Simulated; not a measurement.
**Where N_C puts its levels in the gap of SiC (P6_3mc)**

Aim: at which Fermi levels does N_C in SiC (P6_3mc) change its charge? The model is a cell of 108 host atoms with 1 C taken out and 1 N put in.

Method: place-levels on r2SCAN runs: charge-transition levels and formation energies with image-charge correction and potential alignment at the atomic sites; PAW set soft_1.

Experimental background.

For SiC, 6H (bulk crystal, literature), “Charge spill-out and work function of few-layer graphene on SiC(0001)” (2018, arxiv:1806.04908) quotes earlier work: band gap (indirect gap, experimental literature value) 3.03 eV [Literature value cited in passing in the theory part; temperature and measurement method …].

This is a report of a sequence of runs, with most program output left out.

### Step 1. The starting structure

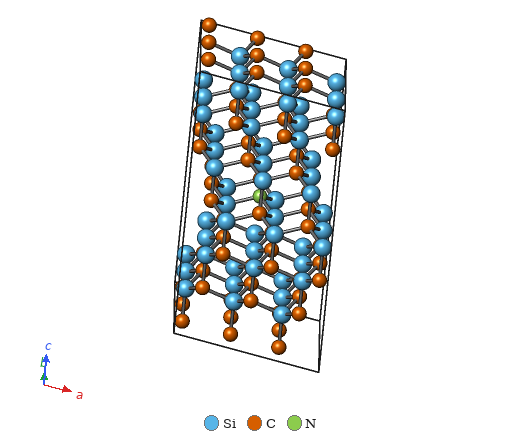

The cell as given, slightly off an axis (silicon blue, carbon orange, nitrogen green). Bonds to atoms that aren't drawn are left out. Some periodic images of atoms are drawn too.

The cell holds 108 atoms: 54 Si, 53 C and 1 N. Cell: a = 9.236 Å, b = 9.236 Å, c = 15.108 Å, α = 90.0°, β = 90.0°, γ = 120.0°. It derives from SiC (space group P6_3mc). Nearest the centre at fractional (0.556, 0.444, 0.542): N59 at 0.00 Å, Si89 at 1.89 Å, Si53 at 1.89 Å, Si101 at 1.89 Å, Si51 at 1.89 Å, C23 at 3.08 Å, C47 at 3.08 Å, C11 at 3.08 Å.

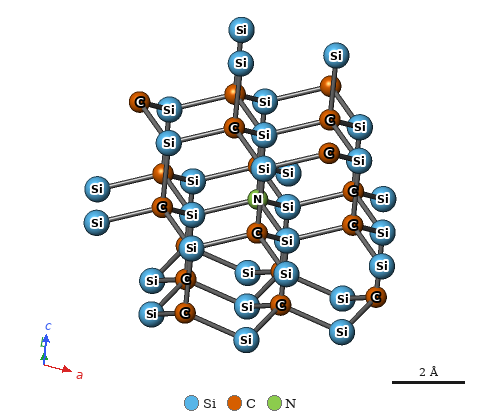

The atoms within 5 Å of the centre.

Screening for the image-charge correction: ε∞ = (7.09, 7.09, 7.35), ε0 = (10.43, 10.43, 10.95), computed on the host (DFPT, PBEsol, on the r2SCAN cell), and a cell off the functional's own equilibrium shifts the ionic part.

The cell's shortest repeat is 9.2 Å.

### Step 2. Charge states

A transition level is the Fermi level at which two charge states cost the same, so each charge needs its own total energy, at its own relaxed structure.

Each atom starts 0.05 Å or so off its site in a random direction: a symmetric start keeps its symmetry, and would miss off-centre moves and Jahn–Teller distortions. Forces are taken at one point at (¼, ¼, ¼). The cell holds 1 electron more than the neutral one, with a uniform background that keeps it neutral on the whole.

The sampling was tested on the host first: at the k-points planned (1x1x1 shifted 0.25 0.25 0.25) its energy lies -0.041 eV an atom from the dense-mesh value, a large miss, so this sampling is coarse for the host.

One state's input; the others differ in charge, spin, start and seed, and in occupations where the table says so.

Contents of qm1.relax/input.yaml:

```yaml
crystal:
  lattice:
    - [3.07866498, 0.0, 0.0]
    - [-1.53933249, 2.66620208, 0.0]
    - [0.0, 0.0, 15.1078644]
  atoms:
    - { symbol: Si, position: [0.33333333, 0.66666667, 0.8329854] }
    - { symbol: Si, position: [0.66666667, 0.33333333, 0.3329854] }
    - { symbol: Si, position: [0.66666667, 0.33333333, 0.66650102] }
    - { symbol: Si, position: [0.33333333, 0.66666667, 0.16650102] }
    - { symbol: Si, position: [0.0, 0.0, 0.49972248] }
    - { symbol: Si, position: [0.0, 0.0, 0.99972248] }
    - { symbol: C, position: [0.0, 0.0, 0.87436694] }
    - { symbol: C, position: [0.0, 0.0, 0.37436694] }
    - { symbol: C, position: [0.33333333, 0.66666667, 0.70799668] }
    - { symbol: C, position: [0.66666667, 0.33333333, 0.20799668] }
    - { symbol: C, position: [0.66666667, 0.33333333, 0.54152848] }
    - { symbol: C, position: [0.33333333, 0.66666667, 0.04152848] }
  supercell: [3, 3, 1]
  defects: [{ substitution: { at: 58, symbol: "N" } }]
total_charge: -1
basis:
  ecutwfc: 500
  xc_grid: 2
hamiltonian:
  xc: r2scan
  pseudopotentials: { kind: paw, paw: { folder: soft_1 } }
kpoints:
  mp_grid: { grid: [1, 1, 1], shift: [0.25, 0.25, 0.25] }
scf:
  occupations: { method: fixed }
  max_iter: 60
output:
  forces: true
  charged_corrections:
    epsilon: [7.09, 7.09, 7.35]
    static_epsilon: [10.43, 10.43, 10.95]
relax:
  f_tol: 0.02
  max_steps: 80
  random_displacement: { amplitude: 0.05, seed: 4481 }
checkpoint:
  write: "../qm1.relax.run"
  compress: false
  write_wavefunctions: true
  write_every: 100000
```

Launch:

```sh
> dft run input.yaml --threads 4 --pin off --max-ram 15073MiB --backend cpu --events-out ev --progress --plain --runs-dir out
```

Defect states can disperse in a cell of this size, so the energy is taken again at a 2×2×2 shifted mesh, on the relaxed structure.

The run of this state that the levels use, under r2SCAN:

Contents of qm1.point/input.yaml:

```yaml
crystal:
  checkpoint: "../qm1.relax.run"
  host: checkpoint
total_charge: -1
basis:
  ecutwfc: 500
  xc_grid: 2
hamiltonian:
  xc: r2scan
  pseudopotentials: { kind: paw, paw: { folder: soft_1 } }
kpoints:
  mp_grid: { grid: [2, 2, 2], shift: [0.5, 0.5, 0.5] }
scf:
  occupations: { method: fermi_dirac, width: 0.01 }
  max_iter: 60
output:
  forces: true
  eigenvalues: true
  charged_corrections:
    epsilon: [7.09, 7.09, 7.35]
    static_epsilon: [10.43, 10.43, 10.95]
    defect_position: [0.555556, 0.444444, 0.541528]
  eigenstates: { localisation: true }
  populations: true
  band_densities: [{ bands: [v1, v1] }, { bands: [c1, c1] }]
  write_density: true
  write_potential: true
  volumetric_format: npy
checkpoint:
  read: "../qm1.relax.run"
  write: "../qm1.point.run"
  compress: false
  write_wavefunctions: false
  write_every: 100000
```

Relaxations under r2SCAN at one point at (¼, ¼, ¼); times on 4 threads of Arm Neoverse V1, shared host:

```tsv
charge	moment (μB)	occupations	outcome	steps	largest displacement against the far atoms (Å)	time
−1	0	fixed	converged	7	0.05	4.7 min
0	1	fixed	converged	5	0.04	7.4 min
+1	0	fixed	converged	5	0.03	3.5 min
−1	2	fixed	converged	5	0.05	8.5 min
```

Single points under r2SCAN at a 2×2×2 shifted mesh; times on 4 threads of Arm Neoverse V1, shared host:

```tsv
charge	moment (μB)	occupations	outcome	time
−1	0	fermi-dirac	converged	4.4 min
0	1	fermi-dirac	converged	9.4 min
+1	0	fermi-dirac	converged	4.2 min
−1	2	fermi-dirac	converged	9.8 min
```

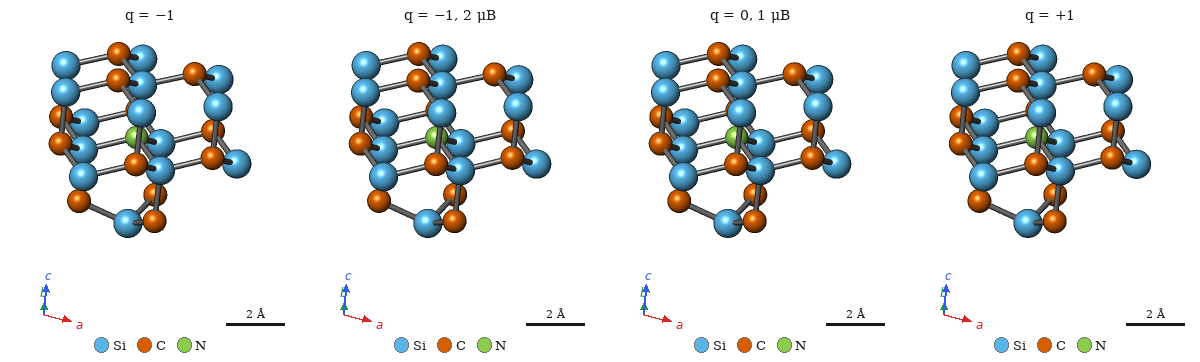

The structures near the centre after relaxation with r2SCAN, by charge.

Distances (Å) from N59 to the nearest atoms after relaxation with r2SCAN:

```tsv
charge	moment (μB)	1.	2.	3.	4.	5.	6.
−1	0	Si 1.91	Si 1.92	Si 1.92	Si 1.93	C 3.04	C 3.05
−1	2	Si 1.91	Si 1.91	Si 1.92	Si 1.92	C 3.05	C 3.05
0	1	Si 1.91	Si 1.92	Si 1.92	Si 1.92	C 3.05	C 3.06
+1	0	Si 1.91	Si 1.91	Si 1.91	Si 1.91	C 3.06	C 3.06
```

### Step 3. place-levels, r2SCAN

A charged cell interacts with its images and the background, and its potential has another zero than the host's. place-levels removes the first by a point-charge model, screened by the static dielectric constant since the ions have relaxed around the charge, and the second by comparing potentials at atoms far from the defect.

The host is a run of the defect-free crystal in the same cutoffs, grids and k-points, so that basis and sampling errors cancel in part in the differences. The host is run in a cell of 12 atoms on a matching mesh. Its band edges are searched through the zone by a band path, so the gap is smaller than, or equal to, that on the mesh. Chemical potentials are energies per atom of C (diamond) and N (N2 molecule), run with the same functional and cutoff. Carbon is taken as diamond, which semilocal functionals can put about 0.1 eV an atom over graphite.

Contents of levels.point.yaml:

```yaml
host:
  run: host.point.run
states: [qm1.point.run, q0_M1.point.run, qp1.point.run, qm1_M2.point.run]
geometry_from:
  qm1.point.run: qm1.relax.run
  q0_M1.point.run: q0_M1.relax.run
  qp1.point.run: qp1.relax.run
  qm1_M2.point.run: qm1_M2.relax.run
  host.point.run: host.relax.run
chemical_potentials:
  C:
    energy: -251.553391
    dataset: "<sha256 of the dataset>"
  "N":
    energy: -384.814403
    dataset: "<sha256 of the dataset>"
epsilon: [7.09, 7.09, 7.35]
static_epsilon: [10.43, 10.43, 10.95]
vertical:
  - { from: qm1.point.run, to: qm1.point_neutral.run }
  - { from: qp1.point.run, to: qp1.point_neutral.run }
  - { from: qm1_M2.point.run, to: qm1_M2.point_neutral.run }
```

Launch:

```sh
> dft place-levels levels.point.yaml -- --threads 4 --pin off --max-ram 15073MiB
```

Elapsed: 0.63 s, on 4 threads of Arm Neoverse V1, shared host.

Levels between the charges placed, in eV above the valence top:

```tsv
	gap (eV)	(+1/0)	(0/−1)
r2SCAN	2.37	2.41	2.41
```

Corrections by state:

```tsv
charge	moment (μB)	image terms and alignment (eV)	band filling (eV)	ε used	over the lowest of its charge, as the program ranks them, band filling apart (eV)
+1	0.0	0.167	-	principal values (10.43, 10.43, 10.95)	0.000
0	1.0	0.000	-0.007	-	0.000
−1	0.0	0.066	-0.312	principal values (10.43, 10.43, 10.95)	0.000
−1	2.0	0.041	-	principal values (10.43, 10.43, 10.95)	0.059
```

The charged structures listed were also run neutral, and place-levels reads from each pair, by the potential or the spins, how wide the charge is by which they differ; that can be the carrier of either run.

```tsv
charge	rms radius (Å)	spread where it is widest against the cell (Å)	wide from (Å)	reading
+1	5.3	3.00	1.39	wide
−1	6.2	3.10	1.39	wide
```

The neutral runs of these pairs need not share the spin of the lowest neutral state, and very wide values only mean spread over the cell.

From the program's caveats on the states, each cut to its opening words:

- charge +1: how wide its charge is, is not read beside other atoms or cores, and a band state would take no correction
- charge 0 (1 μB): a band-filling correction moves a carrier to the host's band edge, which changes its energy by -0.007 eV
- charge 0 (1 μB): its sublattices stand up to 0.0097 Å off the host's, which by the two runs' forces adds about +0.01 eV to its energy against the host's, and moves the band [...]
- charge 0 (1 μB): its moments are held at its close (magnetization.spin_locking), by a field of 0.042 eV a Bohr magneton, and its energy and levels are of the state that this [...]
- charge 0 (1 μB), −1 (2 μB): flagged: stability check not made
- charge −1: it parts from the run at its places by a charge that spreads by about 3.1 Å along one vector (1.4 Å or more is wide), by its potential at epsilon [7.09, 7.09, [...]
- charge −1: a band-filling correction moves a carrier to the host's band edge, which changes its energy by -0.312 eV
- charge −1: its alignment with the host at atomic sites is doubtful: the mean over the far sites moves by -0.1106 eV from their farther parts to their nearer, more than [...]
- charge −1: the host's ions (past the first shell or, of a walk that freed a part, those that it held) aren't shown at rest: they stand up to 0.043 Å off their sites, 0.51 [...]
- charge −1: its sublattices stand up to 0.0203 Å off the host's, which by the two runs' forces adds about +0.03 eV to its energy against the host's, and moves the band [...]
- charge −1 (2 μB): it parts from the run at its places by a charge that spreads by about 3.9 Å along one vector (1.4 Å or more is wide), by its potential at epsilon [7.09, 7.09, [...]
- charge −1 (2 μB): its alignment with the host at atomic sites is doubtful: the mean over the far sites moves by -0.1474 eV from their farther parts to their nearer, more than [...]
- charge −1 (2 μB): its sublattices stand up to 0.0195 Å off the host's, which by the two runs' forces adds about +0.03 eV to its energy against the host's, and moves the band [...]
- charge −1 (2 μB): its moments are held at its close (magnetization.spin_locking), by a field of 0.085 eV a Bohr magneton, and its energy and levels are of the state that this [...]

The host's formation energy from the elements is -0.356 eV per atom; it sets how far the chemical potentials can move.

Limit set by the element alone; other compounds of these elements are not counted. Chemical potentials from the elements' reference states: C 0.00 eV, Si -0.71 eV, N 0.00 eV. Formation energies (C-rich), with the Fermi level at the valence top and at the conduction bottom (gap 2.37 eV):

```tsv
charge	at valence top (eV)	at conduction bottom (eV)	correction included (eV)
+1	-2.15	0.22	0.17
0	0.26	0.26	-0.01
−1	2.67	0.30	-0.25
```

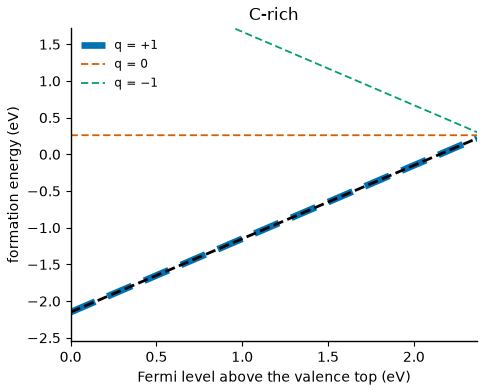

Formation energy against Fermi level; the thick line follows the lowest charge state.

Limit set by the element alone; other compounds of these elements are not counted. Chemical potentials from the elements' reference states: Si 0.00 eV, C -0.71 eV, N 0.00 eV. Formation energies (Si-rich), with the Fermi level at the valence top and at the conduction bottom (gap 2.37 eV):

```tsv
charge	at valence top (eV)	at conduction bottom (eV)	correction included (eV)
+1	-2.86	-0.49	0.17
0	-0.45	-0.45	-0.01
−1	1.96	-0.41	-0.25
```

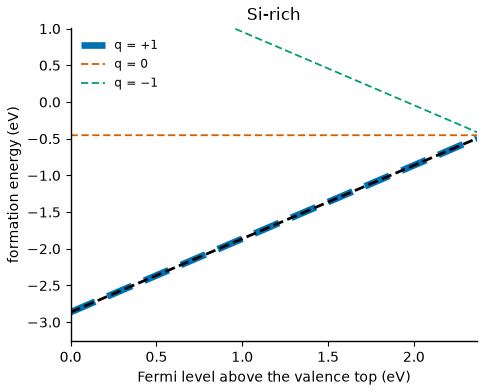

Formation energy against Fermi level; the thick line follows the lowest charge state.

### Step 4. Effect of the sampling

The relaxations' own energies give the levels at their sampling, for comparison.

Contents of levels.relax_mesh.yaml:

```yaml
host:
  run: host.relax.run
states: [qm1.relax.run, q0_M1.relax.run, qp1.relax.run, qm1_M2.relax.run]
chemical_potentials:
  C:
    energy: -251.553391
    dataset: "<sha256 of the dataset>"
  "N":
    energy: -384.814403
    dataset: "<sha256 of the dataset>"
```

Launch:

```sh
> dft place-levels levels.relax_mesh.yaml -- --threads 4 --pin off --max-ram 15073MiB
```

It took 0.19 s on 4 threads.

Levels between neighbouring charges, in eV above the valence top:

```tsv
	gap (eV)	(+1/0)	(0/−1)
one point at (¼, ¼, ¼)	2.38	2.42	2.39
a 2×2×2 shifted mesh	2.37	2.41	2.41
```

Going from one point at (¼, ¼, ¼) to a 2×2×2 shifted mesh moves formation energies against the elements by up to 0.04 eV; band-filling terms, which differ between samplings, are in these energies.

### Step 5. Results

| Quantity | Value |
| --- | --- |
| gap of the host | 2.37 eV (r2SCAN) |
| level (plus 1/0) | 2.41 eV above the valence top, past the conduction bottom, not a change between lowest states (2.42 eV above the valence top without the band-filling term) |
| level (0/minus 1) | 2.41 eV above the valence top, past the conduction bottom, not a change between lowest states (2.72 eV above the valence top without the band-filling term) |
| lowest of the charges placed, just above the valence top (0.02 eV) | +1 |
| lowest of the charges placed, just below the conduction bottom (0.02 eV) | +1 |
| lowest formation energy at mid-gap of the charges run, C-rich | -0.97 eV |
| lowest formation energy at mid-gap of the charges run, Si-rich | -1.68 eV |

**Reading.** Of the charges placed (−1, 0 and +1), +1 is the lowest from 0.02 eV above the valence top to 0.02 eV below the conduction bottom, a gap of 2.37 eV. Charges above +1 were not placed, so these runs say nothing of levels that involve them. States placed: +1 at 0 μB; 0 at 1 μB; −1 at 0 μB and 2 μB. Other spin states or structures, where not listed, weren't placed. The program finds carriers beyond a band edge of the host and adds a band-filling term at charge −1 (-0.31 eV); steps to such a charge show no bound level, and a defect level inside a band would be read the same way. N is taken at its element; compounds, which aren't counted here, bound the chemical potentials and would shift these formation energies. The lowest formation energy (Si-rich) is negative across the gap, so the defect would form by itself: these chemical potentials lie beyond what competing compounds allow, or the host is unstable against it. Going from one point at (¼, ¼, ¼) to a 2×2×2 shifted mesh moves formation energies against the elements by up to 0.04 eV; band-filling terms, which differ between samplings, are in these energies. The program doubts the alignment of potentials for at least one state, a sign that the cell is small. What this leaves open: r2SCAN makes the gap too small and tends to spread out bound carriers; where a gas molecule sets a chemical potential or the host's formation energy, its binding is uncorrected; force components of up to 0.33 eV/Å remain in a run at the final settings.

Calculation against experiment:

| quantity | measured | r2SCAN |
| --- | --- | --- |
| band gap (least gap of the host) (eV) | 3.03 | 2.37 (-0.66 eV) |

Measured values from arxiv:1806.04908 (2018).

How well it matches: The band gap is off by -0.66 eV: a clear miss. Local and semilocal functionals usually give gaps below the measured ones. Zero-point and thermal motion shift the measured gap.

[Logs are printed without paths, hosts, clocks, repeated set-up lines and the standing remarks that a program may print on its own settings, such as how far it seeks lower states.]

[Hosts, paths, dates, database ids (printed as entryN), source tags and the programs' standing remarks are cut or masked in the printed files.]

[Where a table of states has a column of steps, it counts the stored structures, which are thinned; the runs took as many ionic steps or more.]

[A defect's name tells the site on which it was built; relaxed atoms can leave that site.]

[For some hosts the program warned that the k-mesh of the response run may be too coarse for force constants and the static dielectric constant; such warnings are not shown here.]
